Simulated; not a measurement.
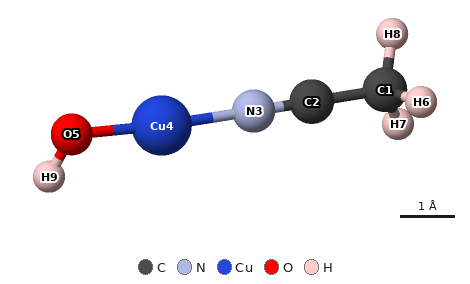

*The input geometry (ball-and-stick view, seen at a tilt; atoms are numbered from 1 in the order of the input). Sticks mark near contacts.*

Bond lengths as drawn: Cu–N 1.81 Å, Cu–O 1.78 Å, C–C 1.44 Å, C–H 1.09 Å, C–N 1.15 Å and H–O 0.96 Å.

# C2H4CuNO: molecular dynamics (part 1 of 2)

- system: C2H4CuNO, SMILES CC#[N+][Cu-][OH]
- method: RKS BLYP-d3bjatm/6-31G*

The geometry comes from this level: PBE0-D4/def2-TZVP. Figures and captions count atoms from 1; the log counts them from 0 in places.

Input:
```yaml
crystal:
  periodic: [false, false, false]
  atoms:
    - {symbol: C, position_ang: [0.418493, -2.028919, 0.840774]}
    - {symbol: C, position_ang: [0.186634, -0.718238, 0.282874]}
    - {symbol: N, position_ang: [0.003075, 0.323404, -0.161134]}
    - {symbol: Cu, position_ang: [-0.280624, 1.969399, -0.867713]}
    - {symbol: O, position_ang: [-0.450847, 3.580771, -1.605538]}
    - {symbol: H, position_ang: [1.067063, -1.951860, 1.715162]}
    - {symbol: H, position_ang: [-0.530431, -2.477722, 1.139395]}
    - {symbol: H, position_ang: [0.896724, -2.669153, 0.097462]}
    - {symbol: H, position_ang: [-1.310097, 3.972327, -1.441281]}
basis:
  gaussian: {orbitals: "6-31G*"}
hamiltonian: {xc: {name: BLYP}, dispersion: d3bjatm}
md: {timestep: 1 fs, n_steps: 50, ensemble: nvt_langevin, temperature: 1000, initial_velocities: maxwell_boltzmann, friction: 0.01, seed: 789}
```

Command:
```bash
dft run in.yaml --threads 4 --pin off --events-out ev --progress --plain --max-ram 10444MiB
```

Log:
```
Functional definition: BLYP
  name "BLYP"
  cite "Becke, Phys. Rev. A 38, 3098 (1988) doi:10.1103/PhysRevA.38.3098"
  cite "Lee, Yang & Parr, Phys. Rev. B 37, 785 (1988) doi:10.1103/PhysRevB.37.785"
  parameter beta = 0.0042
  parameter a = 0.04918
  parameter b = 0.132
  parameter c = 0.2533
  parameter d = 0.349
  exchange = b88_x(beta = beta)
  correlation = lyp_c(a = a, b = b, c = c, d = d)
1183 factors; their error is unknown
mean field evaluation 1: about -50295.7069 eV, gradient 8.6e1 eV
mean field evaluation 2: about -50136.5917 eV, gradient 2.4e2 eV
mean field evaluation 4: about -50306.6645 eV, gradient 5.7e1 eV
mean field evaluation 8: about -50310.4199 eV, gradient 1.3e0 eV
mean field evaluation 16: about -50310.3802 eV, gradient 6.4e-3 eV
mean field -50310.38015894 eV, -1848.8723692404 hartree, gradient 5.3e-5 eV, S^2 0.000000; 0 other end points of the search recorded, 0 dependent functions left out
the calculation of the forces begins
reference -50310.38048544 eV, -1848.8723812392 hartree; 30, 30 occupied and 74, 74 virtual orbitals, 1183 factors
md step     0: t =     0.00 fs  T =   888.9 K  F+E_penalty+E_count = -50310.69884406 eV  E_kin = 1.034080 eV  (31 SCF iters)
these checks for a lower state are left out or cut short: starts, cluster_reference, orbital_swaps, neighbouring_geometries, increment
1183 factors; their error is unknown
mean field -50310.22765604 eV, -1848.8667648625 hartree, gradient 6.6e-6 eV, S^2 0.000000; 0 other end points of the search recorded, 0 dependent functions left out
the calculation of the forces begins
reference -50310.22798396 eV, -1848.8667769131 hartree; 30, 30 occupied and 74, 74 virtual orbitals, 1183 factors
md step     1: t =     1.00 fs  T =   704.1 K  F+E_penalty+E_count = -50310.54623516 eV  E_kin = 0.819087 eV  (34 SCF iters, 3 dispersion substeps)
[... from here on the SCF iterations and repeated set-up lines of each step are left out, up to the last step ...]
md step     2: t =     2.00 fs  T =   634.0 K  F+E_penalty+E_count = -50310.41345349 eV  E_kin = 0.737527 eV  (32 SCF iters, 3 dispersion substeps)
md step     3: t =     3.00 fs  T =   631.3 K  F+E_penalty+E_count = -50310.39331434 eV  E_kin = 0.734469 eV  (34 SCF iters, 3 dispersion substeps)
md step     4: t =     4.00 fs  T =   675.0 K  F+E_penalty+E_count = -50310.43312006 eV  E_kin = 0.785299 eV  (35 SCF iters, 3 dispersion substeps)
md step     5: t =     5.00 fs  T =   707.1 K  F+E_penalty+E_count = -50310.47870209 eV  E_kin = 0.822550 eV  (35 SCF iters, 3 dispersion substeps)
md step     6: t =     6.00 fs  T =   665.3 K  F+E_penalty+E_count = -50310.49952794 eV  E_kin = 0.773914 eV  (35 SCF iters, 3 dispersion substeps)
md step     7: t =     7.00 fs  T =   665.3 K  F+E_penalty+E_count = -50310.45833464 eV  E_kin = 0.773932 eV  (35 SCF iters, 3 dispersion substeps)
md step     8: t =     8.00 fs  T =   651.7 K  F+E_penalty+E_count = -50310.34209055 eV  E_kin = 0.758176 eV  (35 SCF iters, 3 dispersion substeps)
md step     9: t =     9.00 fs  T =   532.1 K  F+E_penalty+E_count = -50310.18816854 eV  E_kin = 0.619048 eV  (35 SCF iters, 3 dispersion substeps)
md step    10: t =    10.00 fs  T =   511.9 K  F+E_penalty+E_count = -50310.13672522 eV  E_kin = 0.595515 eV  (35 SCF iters, 3 dispersion substeps)
md step    11: t =    11.00 fs  T =   650.1 K  F+E_penalty+E_count = -50310.22764176 eV  E_kin = 0.756289 eV  (35 SCF iters, 3 dispersion substeps)
md step    12: t =    12.00 fs  T =   742.2 K  F+E_penalty+E_count = -50310.34232193 eV  E_kin = 0.863414 eV  (35 SCF iters, 3 dispersion substeps)
md step    13: t =    13.00 fs  T =   787.7 K  F+E_penalty+E_count = -50310.38177610 eV  E_kin = 0.916308 eV  (35 SCF iters, 3 dispersion substeps)
md step    14: t =    14.00 fs  T =   761.9 K  F+E_penalty+E_count = -50310.32514046 eV  E_kin = 0.886406 eV  (35 SCF iters, 3 dispersion substeps)
md step    15: t =    15.00 fs  T =   693.8 K  F+E_penalty+E_count = -50310.21154783 eV  E_kin = 0.807090 eV  (34 SCF iters, 3 dispersion substeps)
md step    16: t =    16.00 fs  T =   629.6 K  F+E_penalty+E_count = -50310.11474671 eV  E_kin = 0.732468 eV  (35 SCF iters, 3 dispersion substeps)
md step    17: t =    17.00 fs  T =   565.4 K  F+E_penalty+E_count = -50310.09723866 eV  E_kin = 0.657798 eV  (33 SCF iters, 3 dispersion substeps)
md step    18: t =    18.00 fs  T =   628.0 K  F+E_penalty+E_count = -50310.15425898 eV  E_kin = 0.730582 eV  (35 SCF iters, 3 dispersion substeps)
md step    19: t =    19.00 fs  T =   580.1 K  F+E_penalty+E_count = -50310.18939667 eV  E_kin = 0.674805 eV  (35 SCF iters, 3 dispersion substeps)
md step    20: t =    20.00 fs  T =   511.9 K  F+E_penalty+E_count = -50310.15729734 eV  E_kin = 0.595537 eV  (35 SCF iters, 3 dispersion substeps)
md step    21: t =    21.00 fs  T =   571.1 K  F+E_penalty+E_count = -50310.18066910 eV  E_kin = 0.664344 eV  (36 SCF iters, 3 dispersion substeps)
md step    22: t =    22.00 fs  T =   578.3 K  F+E_penalty+E_count = -50310.24665861 eV  E_kin = 0.672750 eV  (36 SCF iters, 3 dispersion substeps)
md step    23: t =    23.00 fs  T =   573.0 K  F+E_penalty+E_count = -50310.24661386 eV  E_kin = 0.666583 eV  (36 SCF iters, 3 dispersion substeps)
md step    24: t =    24.00 fs  T =   572.4 K  F+E_penalty+E_count = -50310.17677339 eV  E_kin = 0.665910 eV  (37 SCF iters, 3 dispersion substeps)
md step    25: t =    25.00 fs  T =   480.4 K  F+E_penalty+E_count = -50310.09147887 eV  E_kin = 0.558823 eV  (36 SCF iters, 3 dispersion substeps)
md step    26: t =    26.00 fs  T =   450.5 K  F+E_penalty+E_count = -50310.06154518 eV  E_kin = 0.524076 eV  (36 SCF iters, 3 dispersion substeps)
md step    27: t =    27.00 fs  T =   503.2 K  F+E_penalty+E_count = -50310.09625477 eV  E_kin = 0.585342 eV  (36 SCF iters, 3 dispersion substeps)
md step    28: t =    28.00 fs  T =   596.3 K  F+E_penalty+E_count = -50310.14599184 eV  E_kin = 0.693732 eV  (36 SCF iters, 3 dispersion substeps)
md step    29: t =    29.00 fs  T =   697.2 K  F+E_penalty+E_count = -50310.17732801 eV  E_kin = 0.811086 eV  (36 SCF iters, 3 dispersion substeps)
md step    30: t =    30.00 fs  T =   707.4 K  F+E_penalty+E_count = -50310.22226919 eV  E_kin = 0.822909 eV  (36 SCF iters, 3 dispersion substeps)
md step    31: t =    31.00 fs  T =   773.8 K  F+E_penalty+E_count = -50310.25573788 eV  E_kin = 0.900236 eV  (35 SCF iters, 3 dispersion substeps)
md step    32: t =    32.00 fs  T =   660.2 K  F+E_penalty+E_count = -50310.20841799 eV  E_kin = 0.767982 eV  (35 SCF iters, 3 dispersion substeps)
md step    33: t =    33.00 fs  T =   545.2 K  F+E_penalty+E_count = -50310.14816098 eV  E_kin = 0.634296 eV  (36 SCF iters, 3 dispersion substeps)
md step    34: t =    34.00 fs  T =   507.5 K  F+E_penalty+E_count = -50310.16413414 eV  E_kin = 0.590405 eV  (36 SCF iters, 3 dispersion substeps)
md step    35: t =    35.00 fs  T =   640.3 K  F+E_penalty+E_count = -50310.24006699 eV  E_kin = 0.744896 eV  (35 SCF iters, 3 dispersion substeps)
md step    36: t =    36.00 fs  T =   789.2 K  F+E_penalty+E_count = -50310.31366518 eV  E_kin = 0.918138 eV  (35 SCF iters, 3 dispersion substeps)
md step    37: t =    37.00 fs  T =   822.9 K  F+E_penalty+E_count = -50310.32212499 eV  E_kin = 0.957353 eV  (35 SCF iters, 3 dispersion substeps)
md step    38: t =    38.00 fs  T =   860.7 K  F+E_penalty+E_count = -50310.29644820 eV  E_kin = 1.001265 eV  (35 SCF iters, 3 dispersion substeps)
md step    39: t =    39.00 fs  T =   913.6 K  F+E_penalty+E_count = -50310.29225637 eV  E_kin = 1.062847 eV  (35 SCF iters, 3 dispersion substeps)
md step    40: t =    40.00 fs  T =   755.8 K  F+E_penalty+E_count = -50310.23148022 eV  E_kin = 0.879305 eV  (35 SCF iters, 3 dispersion substeps)
md step    41: t =    41.00 fs  T =   728.1 K  F+E_penalty+E_count = -50310.11758086 eV  E_kin = 0.847072 eV  (36 SCF iters, 3 dispersion substeps)
md step    42: t =    42.00 fs  T =   619.0 K  F+E_penalty+E_count = -50310.03196099 eV  E_kin = 0.720112 eV  (36 SCF iters, 3 dispersion substeps)
md step    43: t =    43.00 fs  T =   614.6 K  F+E_penalty+E_count = -50310.08258634 eV  E_kin = 0.714970 eV  (36 SCF iters, 3 dispersion substeps)
md step    44: t =    44.00 fs  T =   771.5 K  F+E_penalty+E_count = -50310.24986065 eV  E_kin = 0.897559 eV  (35 SCF iters, 3 dispersion substeps)
md step    45: t =    45.00 fs  T =   914.1 K  F+E_penalty+E_count = -50310.37917708 eV  E_kin = 1.063448 eV  (35 SCF iters, 3 dispersion substeps)
md step    46: t =    46.00 fs  T =   850.2 K  F+E_penalty+E_count = -50310.34963244 eV  E_kin = 0.989112 eV  (35 SCF iters, 3 dispersion substeps)
md step    47: t =    47.00 fs  T =   745.5 K  F+E_penalty+E_count = -50310.26354123 eV  E_kin = 0.867319 eV  (35 SCF iters, 3 dispersion substeps)
md step    48: t =    48.00 fs  T =   770.3 K  F+E_penalty+E_count = -50310.25770887 eV  E_kin = 0.896107 eV  (34 SCF iters, 3 dispersion substeps)
md step    49: t =    49.00 fs  T =   756.4 K  F+E_penalty+E_count = -50310.24313762 eV  E_kin = 0.879984 eV  (35 SCF iters, 3 dispersion substeps)
these checks for a lower state are left out or cut short: starts, cluster_reference, orbital_swaps, neighbouring_geometries, increment
1183 factors; their error is unknown
mean field evaluation 416: about -50309.8537 eV, gradient 1.1e-4 eV
mean field -50309.85374425 eV, -1848.8530238574 hartree, gradient 2.3e-5 eV, S^2 0.000000; 0 other end points of the search recorded, 0 dependent functions left out
the calculation of the forces begins
reference -50309.85407334 eV, -1848.8530359513 hartree; 30, 30 occupied and 74, 74 virtual orbitals, 1183 factors
1183 factors; their error is unknown
mean field -50309.85374425 eV, -1848.8530238574 hartree, gradient 2.5e-5 eV, S^2 0.000000; 1 other end points of the search recorded, 0 dependent functions left out
the calculation of the forces begins
reference -50309.85407334 eV, -1848.8530359513 hartree; 30, 30 occupied and 74, 74 virtual orbitals, 1183 factors
md step    50: t =    50.00 fs  T =   770.2 K  F+E_penalty+E_count = -50310.18630887 eV  E_kin = 0.896031 eV  (35 SCF iters, 3 dispersion substeps)
```

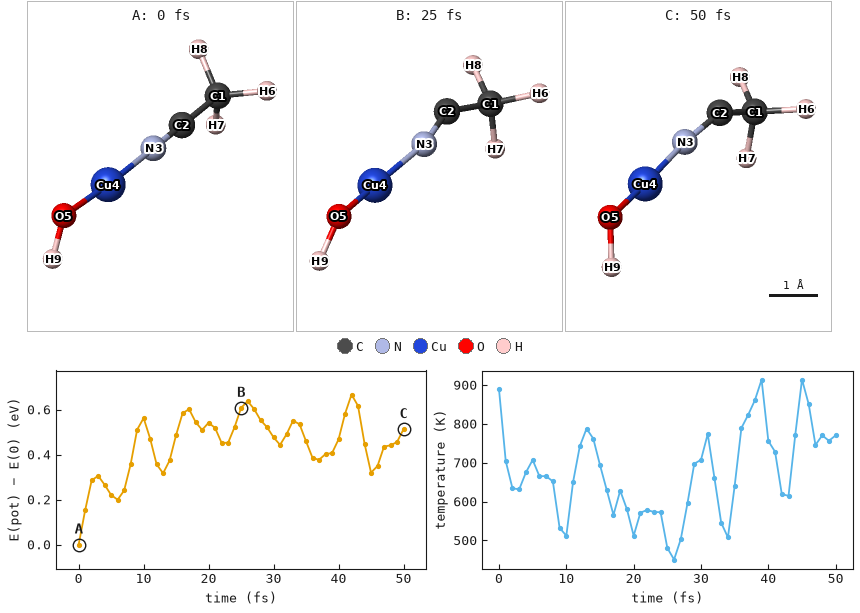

*Frames of the molecular dynamics (ball-and-stick, seen at a tilt) above the curves, on which the letters mark them.*

The trajectory kept here has 51 frames over 50 fs. The temperature starts at 889 K, ranges from 450 to 914 K and averages 702 K over the second half. The potential energy ends 0.513 eV above its first value. After an unweighted best fit of the last frame on the first, the root-mean-square displacement is 0.38 Å.

```
Total energy: -50310.18663796 eV, -1848.8652574759 hartree
Atom 0 at     0.390609    -1.716250     1.106595 Å, force    -0.295543    -0.207475     1.205002 eV/Å
Atom 1 at     0.688192    -0.514944     0.318256 Å, force     0.962181    -4.428511     2.277468 eV/Å
Atom 2 at     0.193152     0.331310    -0.265896 Å, force    -1.302821     3.827101    -2.483716 eV/Å
Atom 3 at    -0.336749     1.799385    -0.906260 Å, force    -0.099447     0.769782    -0.460978 eV/Å
Atom 4 at    -0.582353     3.406210    -1.520286 Å, force    -2.528754     1.195133     0.700049 eV/Å
Atom 5 at     0.850401    -1.566660     2.118038 Å, force    -0.130661    -0.634409    -0.479652 eV/Å
Atom 6 at    -0.721104    -1.751370     1.246170 Å, force     0.457722     0.196152     0.020713 eV/Å
Atom 7 at     0.629520    -2.693317     0.652986 Å, force     0.583464     0.253269     0.027287 eV/Å
Atom 8 at    -1.505202     3.813348    -1.198520 Å, force     2.353859    -0.971043    -0.806174 eV/Å
Dipole moment:    -0.081634    -0.979107     0.650093 e Å
```

Trajectory as extended XYZ (Å, eV, eV/Å), 23 of the 51 frames kept, from step=0 to step=50:
```
9
Properties=species:S:1:pos:R:3:forces:R:3 step=0 time_fs=0.0 energy=-50310.69884 temperature=888.9
C     0.4185   -2.0289    0.8408   -0.0031   0.0129   0.0017
C     0.1866   -0.7182    0.2829    0.4555  -2.6081   1.1038
N     0.0031    0.3234   -0.1611   -0.7428   4.5113  -1.9480
Cu   -0.2806    1.9694   -0.8677    0.0442  -0.4718   0.2192
O    -0.4508    3.5808   -1.6055    1.1009  -1.2356   0.1580
H     1.0671   -1.9519    1.7152    0.2338  -0.0755   0.3358
H    -0.5304   -2.4777    1.1394   -0.2970  -0.2373   0.1356
H     0.8967   -2.6692    0.0975    0.1727  -0.3057  -0.2052
H    -1.3101    3.9723   -1.4413   -0.9643   0.4100   0.1992
9
Properties=species:S:1:pos:R:3:forces:R:3 step=2 time_fs=2.0 energy=-50310.41345 temperature=634.0
C     0.4154   -2.0238    0.8515    2.1691   0.1921   1.0245
C     0.2021   -0.7220    0.2556    1.0955  -5.8584   2.5444
N     0.0359    0.3169   -0.1397   -1.3786   7.7394  -3.2444
Cu   -0.2887    1.9699   -0.8727    0.3253  -0.6956   0.3668
O    -0.4550    3.5874   -1.5989    1.5618  -1.4525   0.0848
H     1.1376   -1.9788    1.7856   -1.2206   0.0139  -1.5389
H    -0.5144   -2.4464    1.1431   -1.2304  -0.5236   0.5971
H     0.8522   -2.7108    0.1162    0.2366  -0.0998  -0.0966
H    -1.3304    3.9037   -1.4175   -1.5588   0.6846   0.2623
9
Properties=species:S:1:pos:R:3:forces:R:3 step=5 time_fs=5.0 energy=-50310.47870 temperature=707.1
C     0.4191   -2.0150    0.8674    0.6439  -1.4110   1.6411
C     0.2285   -0.7606    0.2227    0.3862  -0.3126   0.6717
N     0.0773    0.3374   -0.1295   -0.8149   2.9814  -1.5603
Cu   -0.3009    1.9709   -0.8809    0.6614  -0.9027   0.5144
O    -0.4507    3.5891   -1.5923   -2.0769  -0.2959   0.8375
H     1.1490   -2.0284    1.7955   -1.1903   0.3366  -1.5265
H    -0.5670   -2.4107    1.1873    0.1472   0.1128   0.2086
H     0.7863   -2.7541    0.1516    0.3354  -0.2641  -0.2069
H    -1.4335    3.8363   -1.3514    1.9080  -0.2444  -0.5797
9
Properties=species:S:1:pos:R:3:forces:R:3 step=7 time_fs=7.0 energy=-50310.45834 temperature=665.3
C     0.4270   -2.0102    0.8853   -1.5307  -2.5832   0.2756
C     0.2483   -0.7902    0.2091   -0.1535   4.6034  -0.9607
N     0.1035    0.3600   -0.1312   -0.3480  -1.4041  -0.2273
Cu   -0.3086    1.9709   -0.8856    0.8871  -1.0925   0.5842
O    -0.4513    3.5840   -1.5857   -1.8585  -0.2969   0.7300
H     1.0985   -2.0456    1.7467    0.2285   0.4238   0.2450
H    -0.6116   -2.3745    1.2163    1.0324   0.3542  -0.0601
H     0.7491   -2.7964    0.1793    0.2001  -0.0445  -0.0149
H    -1.4289    3.7879   -1.3310    1.5424   0.0398  -0.5718
```

Run time: a run of the calculation behind this (9 atoms in its input) took 48 s of wall time on 4 threads of Arm Neoverse V2. The host was shared, so the time is rough. The program was a development build.
